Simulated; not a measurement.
## Electronic structure of NiS in real space

The calculation's input:

```
crystal:
  lattice:
    - [3.425, 0.0, 0.0]
    - [-1.7125, 2.966137008, 0.0]
    - [0.0, 0.0, 5.34]
  atoms:
    - { symbol: Ni, position: [0.0, 0.0, 0.5], spin: 1.0 }
    - { symbol: Ni, position: [0.0, 0.0, 0.0], spin: 1.0 }
    - { symbol: S, position: [0.6666666667, 0.3333333333, 0.75] }
    - { symbol: S, position: [0.3333333333, 0.6666666667, 0.25] }
hamiltonian:
  xc: r2scan
  pseudopotentials: { kind: paw }
magnetization:
  spin_polarized: true
kpoints:
  mp_grid: { grid: [9, 9, 5] }
scf:
  occupations: { method: fermi_dirac, width: 0.05 }
output:
  forces: true
  stress: true
  write_density: true
  write_potential: true
  elf: true
  volumetric_format: npy
relax:
  f_tol: 0.01
  max_steps: 40
  cell: { stress_tol: 0.05 }
```

Launched as:

```sh
dft run input.yaml --threads 2 --pin off --max-ram 5120MiB --backend cpu --events-out ev --progress --plain --runs-dir out
```

Below, planes, directions and counts refer to the conventional cell (a = 3.42 Å, b = 3.42 Å, c = 5.30 Å, α = 90.00°, β = 90.00°, γ = 120.00°).

The fields are those of the relaxed geometry.

Space group P6₃/mmc; the SCF solution may not be the lowest one; the program warned that another magnetic order may lie lower; spin-polarised.

Level of theory: Kohn-Sham DFT of a periodic cell, r2SCAN, built-in PAW.

In a PAW calculation such maps are meaningful between the atoms, not at the nuclei.

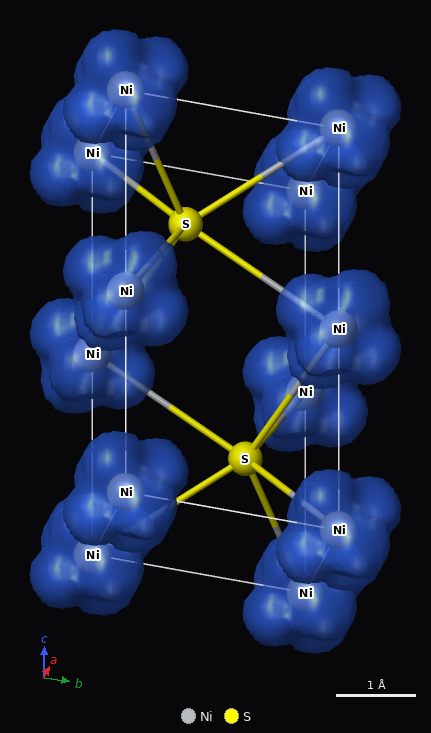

Figure 1. Isosurfaces of the magnetisation density (up minus down) at +0.06 (blue) and −0.06 e/Å³ (red), seen at an oblique angle. Sticks mark near contacts.

> Which atoms carry the moments, and with what signs?

The spin density sits on Ni: +0.8 μB (×2) in one cell of 4 atoms, with smaller moments on S (up to +0.13 μB): parallel moments (a ferromagnetic arrangement) in this solution. The cell of the calculation (4 atoms) carries 1.8 μB of net spin moment. Only one sign reaches the isovalue.

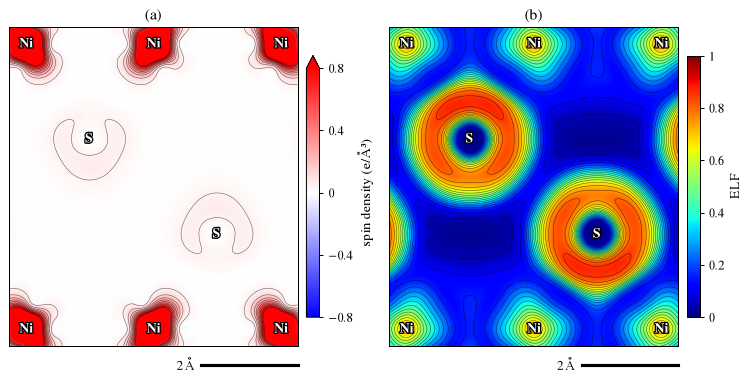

Figure 2. (a) spin density; (b) ELF on the (110) plane of the conventional cell.

> What do the fields say about this system?

The plane passes through Ni and S nuclei.
Ni–S (2.38 Å): the ELF peaks at about 0.85 in the valence shell of S, 0.8 Å from its nucleus, and is about 0.50 at the midpoint.
The features right at Ni lie inside the PAW spheres, where the map follows smoothed inner orbitals and isn't to be read closely.

Cost: the r2SCAN cell relaxation behind this (4 atoms in its input) took 56 s (wall time) on 2 threads of Arm Neoverse V2, with a peak memory of 0.55 GiB. The host was shared with other jobs. The program was a development build.
